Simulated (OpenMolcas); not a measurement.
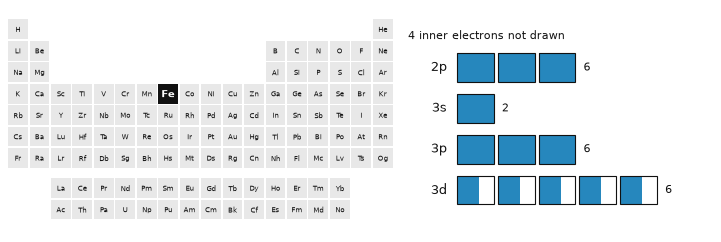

Left, the place of iron in the periodic table; right, the outer shells of the leading configuration of the lowest level: a box for each of the 2l + 1 orbitals, shaded by the share of the shell that is filled, with the electron count at the right.

**Fe²⁺: multiconfigurational calculation (part 1 of 2)**

Fe²⁺, among 6 point charges of −2 e at 1.73 Å, trigonal antiprism (D3d), axial distortion 0.98, whose field is part of the energies. Computed at this level: state-averaged CASSCF, active space 6 electrons in the shell 3d, basis ANO-RCC-VDZP, DKH2 scalar Hamiltonian, spin-orbit coupling by RASSI with atomic mean-field integrals (OpenMolcas).

## The input
```
&GATEWAY
Coord
1

Fe 0.0 0.0 0.0
Basis=ANO-RCC-VDZP
Group=XYZ
NoMove
AngMom=0.0 0.0 0.0
AMFI
XField
3 Angstrom 0
0.000000 1.393199 1.025620 -2.000000
1.206545 -0.696599 1.025620 -2.000000
1.206545 0.696599 -1.025620 -2.000000
&SEWARD
&RASSCF
FileOrb=start.orb
Symmetry=1
Spin=5
nActEl=6 0 0
Inactive=3 6
Ras2=5 0
CIRoot=5 5 1
SDav=5
CIMx=300
Iter=120 100
PrWF=0.3
OrbListing=Nothing
MaxOrb=0
SupSym
1
10 4 5 6 7 8 11 12 13 14 15
0
>>> COPY $Project.JobIph JOB001
&RASSCF
FileOrb=start.orb
Symmetry=1
Spin=3
nActEl=6 0 0
Inactive=3 6
Ras2=5 0
CIRoot=45 45 1
SDav=45
CIMx=300
Iter=120 100
PrWF=0.3
OrbListing=Nothing
MaxOrb=0
SupSym
1
10 4 5 6 7 8 11 12 13 14 15
0
>>> COPY $Project.JobIph JOB002
&RASSCF
FileOrb=start.orb
Symmetry=1
Spin=1
nActEl=6 0 0
Inactive=3 6
Ras2=5 0
CIRoot=50 50 1
SDav=50
CIMx=300
Iter=120 100
PrWF=0.3
OrbListing=Nothing
MaxOrb=0
SupSym
1
10 4 5 6 7 8 11 12 13 14 15
0
>>> COPY $Project.JobIph JOB003
&RASSI
NrOfJobIphs=3 5 45 50
1 2 3 4 5
1 2 3 4 5 6 7 8 9 10 11 12 13 14 15 16 17 18 19 20 21 22 23 24 25 26 27
28 29 30 31 32 33 34 35 36 37 38 39 40 41 42 43 44 45
1 2 3 4 5 6 7 8 9 10 11 12 13 14 15 16 17 18 19 20 21 22 23 24 25 26 27
28 29 30 31 32 33 34 35 36 37 38 39 40 41 42 43 44 45 46 47 48 49 50
IphNames
JOB001
JOB002
JOB003
EJob
SpinOrbit
DIPRint=1.0
SOCoupling=1000.0
Subsets=2
Property=9
'ANGMOM' 1 'ANGMOM' 2 'ANGMOM' 3 'MLTPL  1' 1 'MLTPL  1' 2 'MLTPL  1' 3
'AMFI' 1 'AMFI' 2 'AMFI' 3
SOProperty=3
'ANGMOM' 1 'ANGMOM' 2 'ANGMOM' 3
```

The file start.orb holds starting orbitals from an earlier step. A driver script formed the levels outside the program, from RASSI's spin-orbit matrix and the active-space energies, averaged over the components of each term or state.

Hardware: 1 thread of Arm Neoverse V1, 24 GiB of memory available, shared host.

Command:
```bash
OMP_NUM_THREADS=1 MOLCAS_MEM=1689 MOLCAS_PROJECT=a pymolcas a.inp > a.log  # once for each step of the input, in one work folder
```

## The program's output (extracts)
```
--- SEWARD ---
Basis set label: FE.ANO-RCC...5S4P2D1F.

      Electronic valence basis set:
      ------------------
      Associated Effective Charge  26.000000 au
      Associated Actual Charge     26.000000 au
      Nuclear Model: Point charge

      Shell  nPrim  nBasis  Cartesian Spherical Contaminant
         s      21       5        X
         p      15       4        X
         d      10       2                 X
         f       6       1                 X
                  Relativistic Douglas-Kroll-Hess integrals:
                    - DKH order of Hamiltonian: 2
                    - DKH order of Properties : 0
                  Atomic mean-field integrals
--- RASSCF ---
Wave function specifications:
      -----------------------------

      Number of closed shell electrons          18
      Number of electrons in active shells       6
      Max number of holes in RAS1 space          0
      Max nr of electrons in RAS3 space          0
      Number of inactive orbitals                9
      Number of active orbitals                  5
      Number of secondary orbitals              20
      Spin quantum number                      2.0
      State symmetry                             1
Orbital specifications:
      -----------------------

      Symmetry species                           1   2
                                                ag  au
      Frozen orbitals                            0   0
      Inactive orbitals                          3   6
      Active orbitals                            5   0
      RAS1 orbitals                              0   0
      RAS2 orbitals                              5   0
      RAS3 orbitals                              0   0
      Secondary orbitals                         7  13
      Deleted orbitals                           0   0
      Number of basis functions                 15  19
      Number of CSFs                             5
      Number of root(s) required                 5
      Iter CI   SX   CI       RASSCF       Energy    max ROT     max BLB   max BLB  Level Ln srch  Step   QN
          iter iter root      energy       change     param      element    value   shift minimum  type update
 Nr of preliminary CI iterations:   1
      Total energies have been shifted. Add                -1000.00 au
        1   1    6    0  -277.85436081    0.00E+00  -9.23E-02    7  14 1  1.50E-01*  0.00   0.00    SX    NO
        2   1    7    0  -277.87353728   -1.92E-02*  8.12E-02    5  11 2  1.52E-01*  0.00   0.00    SX    NO
        3   1    6    0  -277.87280292    7.34E-04* -7.06E-02    6  12 2 -1.48E-01*  0.00   0.00    SX    NO
        4   1    7    0  -277.87580733   -3.00E-03*  7.16E-02    5  11 2  1.43E-01*  0.00   0.00    SX    NO
        5   1    6    0  -277.87414577    1.66E-03*  2.29E-02    5  11 2 -1.43E-01*  0.00   0.49    LS   YES
        6   1    6    0  -277.89173648   -1.76E-02* -2.43E-02    6  12 2 -5.03E-02*  0.00   1.58    SX   YES
        7   1    6    0  -277.89272561   -9.89E-04*  2.01E-02    5  11 2  4.35E-02*  0.00   0.55    SX   YES
        8   1    6    0  -277.89314201   -4.16E-04* -1.75E-02    5  11 2 -3.66E-02*  0.00   0.54    SX   YES
        9   1    6    0  -277.89347301   -3.31E-04*  1.55E-02    5  11 2  3.24E-02*  0.00   0.53    SX   YES
       10   1    6    0  -277.89364388   -1.71E-04* -1.41E-02    5  11 2 -2.90E-02*  0.00   0.52    SX   YES
        ...
       70   1    6    0  -277.89439781    3.40E-08* -3.11E-03    5  11 2 -8.71E-03*  0.00   0.50    SX   YES
       71   1    6    0  -277.89445967   -6.19E-05* -8.93E-04    5  11 2  3.53E-03*  0.00   0.71    QN   YES
       72   1    3    0  -277.89447170   -1.20E-05* -1.39E-06    5  11 2  5.19E-06   0.00   1.00    QN   YES
       73   1    2    0  -277.89447170   -2.77E-11  -2.13E-07    5  11 2  1.10E-06   0.00   1.19    QN   YES
      Convergence after 73 iterations
       74   1    2    0  -277.89447170   -2.50E-12  -2.13E-07    4   7 2  6.20E-08   0.00   1.19    QN   YES
      Natural orbitals and occupation numbers for root  1
      sym 1:   2.000000   1.000000   1.000000   1.000000   1.000000
      Natural orbitals and occupation numbers for root  2
      sym 1:   1.000000   1.000000   1.000000   1.000000   2.000000
      Natural orbitals and occupation numbers for root  3
      sym 1:   1.000000   1.000000   2.000000   1.000000   1.000000
::    RASSCF root number  1 Total energy:  -1277.91926071
::    RASSCF root number  2 Total energy:  -1277.91926065
::    RASSCF root number  3 Total energy:  -1277.91301569
::    RASSCF root number  4 Total energy:  -1277.86041079
::    RASSCF root number  5 Total energy:  -1277.86041066
--- RASSCF ---
Wave function specifications:
      -----------------------------

      Number of closed shell electrons          18
      Number of electrons in active shells       6
      Max number of holes in RAS1 space          0
      Max nr of electrons in RAS3 space          0
      Number of inactive orbitals                9
      Number of active orbitals                  5
      Number of secondary orbitals              20
      Spin quantum number                      1.0
      State symmetry                             1
Orbital specifications:
      -----------------------

      Symmetry species                           1   2
                                                ag  au
      Frozen orbitals                            0   0
      Inactive orbitals                          3   6
      Active orbitals                            5   0
      RAS1 orbitals                              0   0
      RAS2 orbitals                              5   0
      RAS3 orbitals                              0   0
      Secondary orbitals                         7  13
      Deleted orbitals                           0   0
      Number of basis functions                 15  19
      Number of CSFs                            45
      Number of root(s) required                45
      Iter CI   SX   CI       RASSCF       Energy    max ROT     max BLB   max BLB  Level Ln srch  Step   QN
          iter iter root      energy       change     param      element    value   shift minimum  type update
 Nr of preliminary CI iterations:   1
      Total energies have been shifted. Add                -1000.00 au
        1   1    6    0  -277.74186933    0.00E+00   1.40E-02    7  14 1 -1.98E-02*  0.00   0.00    SX    NO
        2   1    6    0  -277.74214483   -2.76E-04* -1.22E-02    4  11 2 -2.76E-02*  0.00   0.00    SX    NO
        3   1    6    0  -277.74211364    3.12E-05* -1.32E-02    4  11 2  2.45E-02*  0.00   0.00    SX    NO
        4   1    6    0  -277.74204715    6.65E-05*  1.36E-02    4  11 2 -2.63E-02*  0.00   0.00    SX    NO
        5   1    6    0  -277.74200173    4.54E-05*  9.57E-03    4  11 2  2.72E-02*  0.00   0.49    SX   YES
        6   1    6    0  -277.74261993   -6.18E-04* -2.58E-03    4  11 2 -1.02E-02*  0.00   0.73    QN   YES
        7   1    5    0  -277.74272307   -1.03E-04* -6.55E-05    6  12 2 -1.74E-04*  0.00   1.02    QN   YES
        8   1    3    0  -277.74272312   -5.05E-08* -1.22E-06    5  10 2  8.44E-06   0.00   1.00    QN   YES
        9   1    3    0  -277.74272312   -3.93E-11  -3.00E-07    4  11 2  1.37E-06   0.00   1.23    QN   YES
      Convergence after  9 iterations
       10   1    3    0  -277.74272312   -1.59E-12  -3.00E-07    6  12 2 -2.10E-08   0.00   1.23    QN   YES
      Natural orbitals and occupation numbers for root  1
      sym 1:   1.248736   0.292371   1.725658   0.796779   1.936455
      Natural orbitals and occupation numbers for root  2
      sym 1:   0.797459   0.291210   1.724630   1.250713   1.935987
      Natural orbitals and occupation numbers for root  3
      sym 1:   0.546204   0.546209   1.935857   1.485868   1.485863
::    RASSCF root number  1 Total energy:  -1277.84630093
::    RASSCF root number  2 Total energy:  -1277.84630091
::    RASSCF root number  3 Total energy:  -1277.84458101
::    RASSCF root number  4 Total energy:  -1277.82891796
::    RASSCF root number  5 Total energy:  -1277.82735438
::    RASSCF root number  6 Total energy:  -1277.82735433
::    RASSCF root number  7 Total energy:  -1277.81350678
::    RASSCF root number  8 Total energy:  -1277.81029606
::    RASSCF root number  9 Total energy:  -1277.81029606
::    RASSCF root number 10 Total energy:  -1277.80091368
::    RASSCF root number 11 Total energy:  -1277.80091365
::    RASSCF root number 12 Total energy:  -1277.79707569
::    RASSCF root number 13 Total energy:  -1277.79707562
::    RASSCF root number 14 Total energy:  -1277.79571341
::    RASSCF root number 15 Total energy:  -1277.79346414
::    RASSCF root number 16 Total energy:  -1277.79039125
::    RASSCF root number 17 Total energy:  -1277.79039121
::    RASSCF root number 18 Total energy:  -1277.77048602
::    RASSCF root number 19 Total energy:  -1277.77048601
::    RASSCF root number 20 Total energy:  -1277.77023782
::    RASSCF root number 21 Total energy:  -1277.76912466
::    RASSCF root number 22 Total energy:  -1277.76096727
::    RASSCF root number 23 Total energy:  -1277.76096721
::    RASSCF root number 24 Total energy:  -1277.75660853
::    RASSCF root number 25 Total energy:  -1277.75440412
::    RASSCF root number 26 Total energy:  -1277.75440404
::    RASSCF root number 27 Total energy:  -1277.74223932
::    RASSCF root number 28 Total energy:  -1277.73992456
::    RASSCF root number 29 Total energy:  -1277.73484467
::    RASSCF root number 30 Total energy:  -1277.73484463
--- RASSCF ---
Wave function specifications:
      -----------------------------

      Number of closed shell electrons          18
      Number of electrons in active shells       6
      Max number of holes in RAS1 space          0
      Max nr of electrons in RAS3 space          0
      Number of inactive orbitals                9
      Number of active orbitals                  5
      Number of secondary orbitals              20
      Spin quantum number                      0.0
      State symmetry                             1
Orbital specifications:
      -----------------------

      Symmetry species                           1   2
                                                ag  au
      Frozen orbitals                            0   0
      Inactive orbitals                          3   6
      Active orbitals                            5   0
      RAS1 orbitals                              0   0
      RAS2 orbitals                              5   0
      RAS3 orbitals                              0   0
      Secondary orbitals                         7  13
      Deleted orbitals                           0   0
      Number of basis functions                 15  19
      Number of CSFs                            50
      Number of root(s) required                50
      Iter CI   SX   CI       RASSCF       Energy    max ROT     max BLB   max BLB  Level Ln srch  Step   QN
          iter iter root      energy       change     param      element    value   shift minimum  type update
 Nr of preliminary CI iterations:   1
      Total energies have been shifted. Add                -1000.00 au
        1   1    6    0  -277.66727352    0.00E+00   5.84E-03    8  15 1 -7.50E-03*  0.00   0.00    SX    NO
        2   1    6    0  -277.66734100   -6.75E-05*  5.23E-03    4  11 2 -1.37E-02*  0.00   0.00    SX    NO
        3   1    6    0  -277.66732993    1.11E-05*  5.63E-03    4  11 2  1.22E-02*  0.00   0.00    SX    NO
        4   1    6    0  -277.66731255    1.74E-05*  5.89E-03    4  11 2 -1.32E-02*  0.00   0.00    SX    NO
        5   1    6    0  -277.66729669    1.59E-05*  4.24E-03    4  11 2  1.38E-02*  0.00   0.49    SX   YES
        6   1    6    0  -277.66745297   -1.56E-04* -1.22E-03    4  11 2 -5.60E-03*  0.00   0.71    QN   YES
        7   1    4    0  -277.66748415   -3.12E-05* -1.63E-05    6  12 2 -5.30E-05   0.00   1.01    QN   YES
        8   1    3    0  -277.66748416   -4.38E-09  -3.03E-07    5  10 2  2.10E-06   0.00   1.00    QN   YES
      Convergence after  8 iterations
        9   1    3    0  -277.66748416   -3.18E-12  -3.03E-07    4  11 2  3.51E-07   0.00   1.00    QN   YES
      Natural orbitals and occupation numbers for root  1
      sym 1:   1.951675   0.071710   0.071710   1.952452   1.952452
      Natural orbitals and occupation numbers for root  2
      sym 1:   1.731091   0.288120   0.775648   1.236707   1.968434
      Natural orbitals and occupation numbers for root  3
      sym 1:   1.963269   0.775763   0.287829   1.738197   1.234942
::    RASSCF root number  1 Total energy:  -1277.83020435
::    RASSCF root number  2 Total energy:  -1277.80135560
::    RASSCF root number  3 Total energy:  -1277.80135559
::    RASSCF root number  4 Total energy:  -1277.79922864
::    RASSCF root number  5 Total energy:  -1277.77136436
::    RASSCF root number  6 Total energy:  -1277.77136435
::    RASSCF root number  7 Total energy:  -1277.77086646
::    RASSCF root number  8 Total energy:  -1277.75749443
::    RASSCF root number  9 Total energy:  -1277.75749436
::    RASSCF root number 10 Total energy:  -1277.75326551
::    RASSCF root number 11 Total energy:  -1277.74440794
::    RASSCF root number 12 Total energy:  -1277.74440787
::    RASSCF root number 13 Total energy:  -1277.74378575
::    RASSCF root number 14 Total energy:  -1277.73741159
::    RASSCF root number 15 Total energy:  -1277.73741157
::    RASSCF root number 16 Total energy:  -1277.73665583
::    RASSCF root number 17 Total energy:  -1277.73408482
::    RASSCF root number 18 Total energy:  -1277.71486888
::    RASSCF root number 19 Total energy:  -1277.71486886
::    RASSCF root number 20 Total energy:  -1277.71261674
::    RASSCF root number 21 Total energy:  -1277.71237317
::    RASSCF root number 22 Total energy:  -1277.71237315
::    RASSCF root number 23 Total energy:  -1277.70993258
::    RASSCF root number 24 Total energy:  -1277.70524964
::    RASSCF root number 25 Total energy:  -1277.70524961
::    RASSCF root number 26 Total energy:  -1277.68663214
::    RASSCF root number 27 Total energy:  -1277.67512483
::    RASSCF root number 28 Total energy:  -1277.67439155
::    RASSCF root number 29 Total energy:  -1277.67439155
::    RASSCF root number 30 Total energy:  -1277.66325122
```

(Continued in part 2.) Outcome of the run: converged.

Time and hardware: the OpenMolcas run behind this took 29 s (wall time) on one thread of Arm Neoverse V1. The machine was shared with other jobs.
